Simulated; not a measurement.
# CrAgSe2: the spin model worked by hand

Given the computed couplings of CrAgSe2, work out by hand what they imply, and check the program's own numbers.

Calculated with an electronic-structure code; PBE with U = 3.5 eV on Cr d; plane-wave spin-polarised DFT, collinear, PAW, exchange couplings from one run's states; PAW set soft_1.

### 1. Starting point

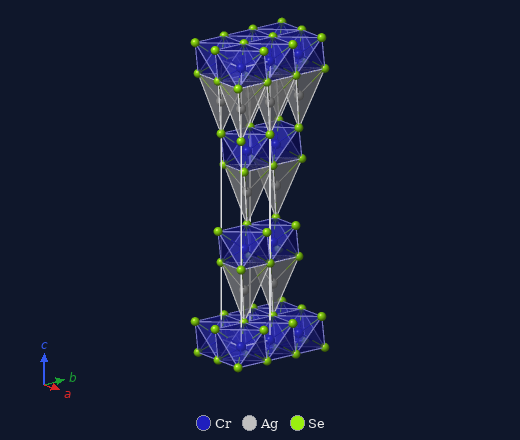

The cell as given, slightly off an axis (chromium blue, silver light grey, selenium green). 1×2×1 cells are drawn. This picture shows the conventional cell, with its axes. Bonds to atoms that aren't drawn are left out. Some periodic images of atoms are drawn too.

### 2. The couplings

Input file input.yaml:

```yaml
crystal:
  lattice:
    - [1.841, 1.0629018456, 7.0766666667]
    - [-1.841, 1.0629018456, 7.0766666667]
    - [0.0, -2.1258036912, 7.0766666667]
  atoms:
    - { symbol: Cr, position: [0.0, 0.0, 0.0], spin: 3.1 }
    - { symbol: Ag, position: [0.148, 0.148, 0.148] }
    - { symbol: Se, position: [0.264, 0.264, 0.264] }
    - { symbol: Se, position: [0.725, 0.725, 0.725] }
magnetization:
  spin_polarized: true
kpoints:
  mp_grid: { grid: [8, 8, 8] }
  band_path:
    path:
      - [0.0, 0.0, 0.0]
      - [-0.5, -0.5, -0.5]
      - [-0.5, -0.1817063116, -0.8182936884]
      - [-0.1817063116, 0.1817063116, -0.5]
      - [0.0, 0.0, -0.5]
      - [0.0, 0.0, 0.0]
      - [0.0, 0.3408531558, -0.3408531558]
    npoints: 11
hamiltonian:
  xc: pbe
  hubbard:
    sites: [{ species: Cr, l: d, u_eff: 3.5, starting_ns: occupation_matrices }]
    projectors: ortho-atomic
  pseudopotentials: { kind: paw, paw: { folder: soft_1 } }
scf:
  occupations: { method: fermi_dirac, width: 0.05 }
  lower_state_search: "off"
output:
  write_bands: true
  eigenstates:
    nscf_kmesh: { grid: [10, 10, 10] }
    top_band: c66
    exchange_couplings: { magnetic: [{ species: Cr }] }
checkpoint:
  read: ground.run
```

Command:

```console
dft run input.yaml --threads 4 --pin off --max-ram 8192MiB --backend cpu --events-out ev --progress --plain --runs-dir out
```

Numbers of over 12 decimals in the logs are rounded to 6 here.

Log:

```text
[...]
k-point 1 ↑: bands = [... 29 lower, 7.7754, 7.8795, 9.8943, 10.0798, 10.6902, 11.7494, 12.5137, 13.0058, ... 4 higher]
  k-point 2 ↑: bands = [... 29 lower, 7.5363, 7.8566, 9.0004, 10.0945, 10.2318, 11.0431, 12.3346, 13.9122, ... 4 higher]
  k-point 64 ↓: bands = [... 29 lower, 10.3513, 10.3513, 13.3753, 13.3753, 13.9065, 14.5152, 14.9449, 14.9449, ... 4 higher]
Occupation matrices written to <dir>
[key lines of the parts left out:]
SCF converged after 13 iterations
Magnetization: 3.0017 μB (34.0008 up, 30.9992 down)
Free energy (F): -21905.757294 eV
Fermi energy:    10.764728 eV
```

The job ended after 3.9 min (4 threads of AMD EPYC 9R45, shared host; peak memory 3.7 GiB; 15 min of CPU time).

This run about the ferromagnetic state, at constrained moments, gave the couplings below. The convention is E = −Σ J_ij e_i·e_j over ordered pairs of unit vectors, so every pair counts twice and J > 0 favours parallel moments. The Cr atoms that carry the moments see the same couplings, so one of them stands for all; s is +1 for neighbours whose moment is parallel in this state and −1 for opposed ones.

```csv
distance (Å),neighbours z,s,J (meV)
3.68,6,+1,6.64
6.38,6,+1,0.889
7.36,6,+1,-1.05
```

Shells beyond 7.36 Å are left out: from this cut on the running sum stays, over the next shells, within 2.5 % of the sum out to 11.1 Å, so closeness to the program's value is partly built in; the exercise shows the formula.

### 3. The molecular field

In mean field each spin sees h = 2 J₀ m along its own direction, with J₀ = Σ z s J (the 2 comes from counting each pair twice). For classical unit spins m = coth x − 1/x with x = h/k_BT, which is x/3 for small x, so order sets in at k_BT = 2 J₀/3.

| distance (Å) | z × s × J | term (meV) | running J₀ (meV) | 2 J₀/3k_B (K) |
| --- | --- | --- | --- | --- |
| 3.68 | 6 × (+1) × (6.64) | 39.8 | 39.8 | 308 |
| 6.38 | 6 × (+1) × (0.889) | 5.33 | 45.2 | 349 |
| 7.36 | 6 × (+1) × (-1.05) | -6.30 | 38.9 | 301 |

With k_B = 0.08617 meV/K: T = 2 × 38.87 / (3 × 0.08617) = 301 K. The program, summing all shells, gives 307 K.

### 4. A magnon energy

A small precession e_i ∝ exp(iq·R_i) about the ferromagnet obeys ħω(q) = (2g/μ)[J(0) − J(q)], without damping, with g = 2, μ = 3.003 the moment in Bohr magnetons that a rotation carries, and J(q) = Σ J cos(q·R). At the point L, q = (0.000, 0.000, -0.500) in fractions of the reciprocal vectors:

| distance (Å) | z | Σ cos(q·R) | (z − Σ cos) × J (meV) |
| --- | --- | --- | --- |
| 3.68 | 6 | -2.00 | 53.1 |
| 6.38 | 6 | -2.00 | 7.11 |
| 7.36 | 6 | 6.00 | 0 |

The sum is 60.2 meV, so ħω = 4 × 60.23 / 3.003 = 80.2 meV. The program's branch has 79.4 meV there.

### 5. Energies of other orders

The energy of a collinear order is −Σ z s J a spin, with the signs s of that order. Summed by program over every pair out to 11.1 Å, against the free energies of self-consistent runs at a smearing of 0.05 eV (meV a magnetic atom, above «ferro +»; q in fractions of the reciprocal vectors of the smallest cell):

| typed order | from the couplings | self-consistent | largest moment (μB) |
| --- | --- | --- | --- |
| antiferro q=(0,0,1/2) +− | 59.2 | 56.6 | 3.03 |

### 6. Outcome

| Property | Result |
| --- | --- |
| J₀ from the table | 38.9 meV |
| mean-field temperature by hand | 301 K |
| mean-field temperature of the program | 307 K |
| magnon at L, by hand and by the program | 80.2 and 79.4 meV |

The table gives J₀ = 38.9 meV and a mean-field temperature of 301 K, 2.0 % from the program's value. Summed by distance, the neighbours at 3.68 Å support the order most, with 39.8 meV. The negative terms, 1 of 3, work against the order and lower J₀ by 6.30 meV together. The couplings miss the energies of the other orders by up to 5 %; leaving out the last 1 Å of pairs moves the sums by up to 0.528 meV. Couplings as large as those listed do not join the spins in all three directions, so the real order hangs on weaker ones, and an isotropic model of layers or chains alone would not order above 0 K. Fluctuations lower the estimate: 141 K by Tyablikov, against 307 K in mean field. The measured 32 K (Neel temperature; “The planar triangular S=3/2 magnet AgCrSe2: magnetic frustration, short range correlations, and field tuned anisotropic cycloidal magnetic order” (2021, arxiv:2109.02582)) is not set against the computed temperatures: the state computed is of another kind than the measured one, or its couplings lead away from it.

**Limits.** This exercise is set only for crystals whose listed pairs give the program's mean-field value within 4 %, so that agreement is no test of the method. Temperatures are for classical spins of fixed length. The cell is a database entry; whether it is the phase that this substance takes at low temperature was not checked, so the results belong to this structure alone. Left out of this account: 1 Monte Carlo run that failed a check (kept pairs that miss the full mean field or do not join the spins in all directions, a cold end out of equilibrium, or a doubtful anisotropy). The program's own search for lower states was off in the run that this rests on. This state has no gap, for one spin at least. Whether the real crystal is a metal was not checked: correlation or a distortion that this level or cell lacks can open a gap in such compounds, and a U can create order in a metal.

[Logs and program files are shortened in this print: banners, set-up blocks, solver, clock and traceback lines can be left out without a mark of their own.]

[Logs are printed without paths, hosts, clocks, repeated set-up lines and the standing remarks that a program may print on its own settings, such as how far it seeks lower states.]

[Hosts, paths, dates, database ids (printed as entryN), source tags and the programs' standing remarks are cut or masked in the printed files.]

[Where a cell is said to come from a database of computed structures, the database is the Materials Project.]
